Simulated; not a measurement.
## Electronic structure of CeO$_{2}$ in real space

Input file:

```
crystal:
  lattice:
    - [0.0, 2.70365, 2.70365]
    - [2.70365, 0.0, 2.70365]
    - [2.70365, 2.70365, 0.0]
  atoms:
    - { symbol: Ce, position: [0.0, 0.0, 0.0], spin: 1.0 }
    - { symbol: O, position: [0.75, 0.75, 0.75] }
    - { symbol: O, position: [0.25, 0.25, 0.25] }
hamiltonian:
  xc: blyp
  pseudopotentials: { kind: paw }
  dispersion: d3bj
magnetization:
  spin_polarized: true
kpoints:
  mp_grid: { grid: [9, 9, 9] }
scf:
  occupations: { method: fermi_dirac, width: 0.05 }
output:
  forces: true
  stress: true
  write_density: true
  write_potential: true
  elf: true
  volumetric_format: npy
relax:
  f_tol: 0.01
  max_steps: 40
  cell: { stress_tol: 0.05 }
```

Launched as:

```sh
dft run input.yaml --threads 2 --pin off --max-ram 5632MiB --backend cpu --events-out ev --progress --plain --runs-dir out
```

Below, planes, directions and counts refer to the conventional cell (a = 5.46 Å, b = 5.46 Å, c = 5.46 Å, α = 90.00°, β = 90.00°, γ = 90.00°).

The fields are those of the relaxed geometry.

Space group Fm-3m; the SCF solution may not be the lowest one; no Hubbard U on the f states and no spin–orbit coupling; the program warned that a starting moment wasn't kept; spin-polarised, but the moments vanished.

Method: the program Kohn-Sham DFT of a periodic cell, BLYP with D3(BJ), built-in PAW.

Core electrons are frozen (PAW), and the valence fields are smoothed inside the atomic spheres.

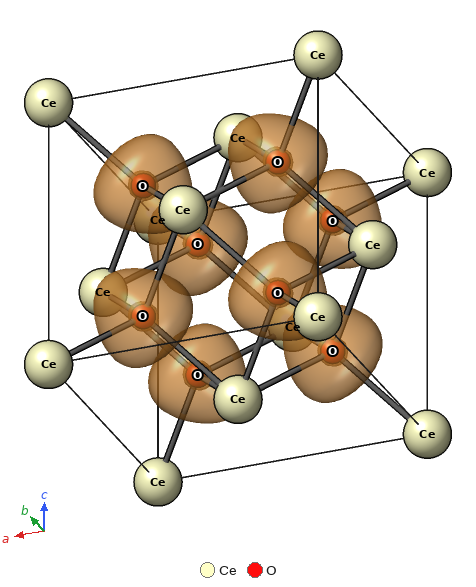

Figure 1. Isosurface of the electron localisation function at 0.6 (orange), seen at an oblique angle. Core shells and regions of very low density are left out. Sticks mark near contacts.

**Identify the bonds, lone pairs and shells in this picture.**

At this value the surface marks out eight regions wrapped around O (the valence shell of each), counted in one cell of 12 atoms. Regions shared between cells count once.


Ce–O (2.37 Å): the ELF peaks at about 0.80 in the valence shell of O, 0.6 Å from its nucleus, and drops to about 0.20 between the two atoms: no shared electron pair shows on this line.

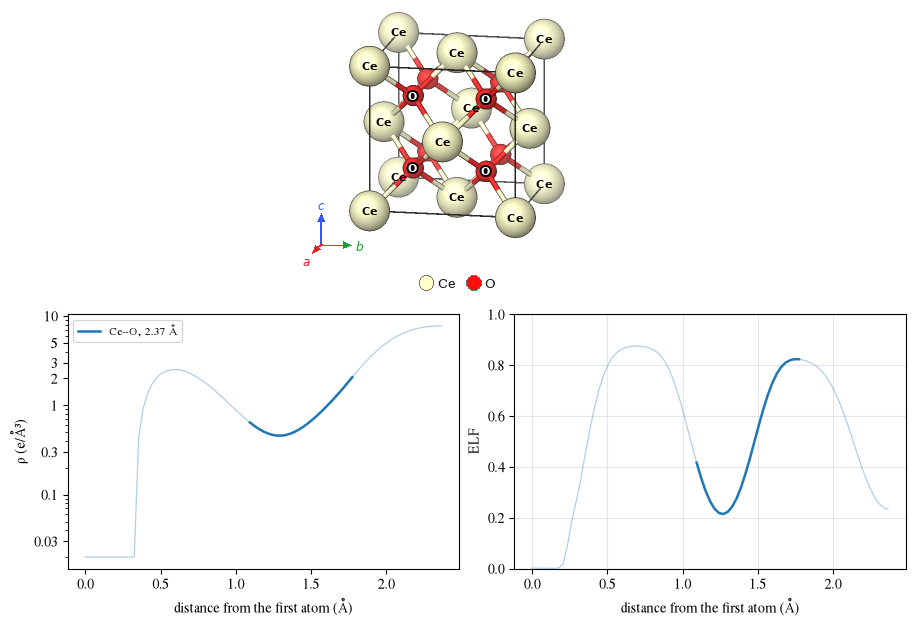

Figure 2. Valence pseudo-density and ELF along straight lines between neighbouring atoms. Thin, pale parts lie inside the atomic spheres. The structure is drawn too.

**What can be read from the curves?**

Ce–O (2.37 Å): ρ is about 0.51 e/Å³ halfway, with its minimum of 0.46 e/Å³ about 1.3 Å from Ce; the ELF peaks at about 0.80 in the valence shell of O, 0.6 Å from its nucleus, and drops to about 0.20 between the two atoms: no shared electron pair shows on this line.

The BLYP+D3(BJ) cell relaxation behind this (3 atoms in its input) took 14 s (wall time) on 2 threads of Arm Neoverse V2, with a peak memory of 0.37 GiB. The host was shared with other jobs. The program was a development build.
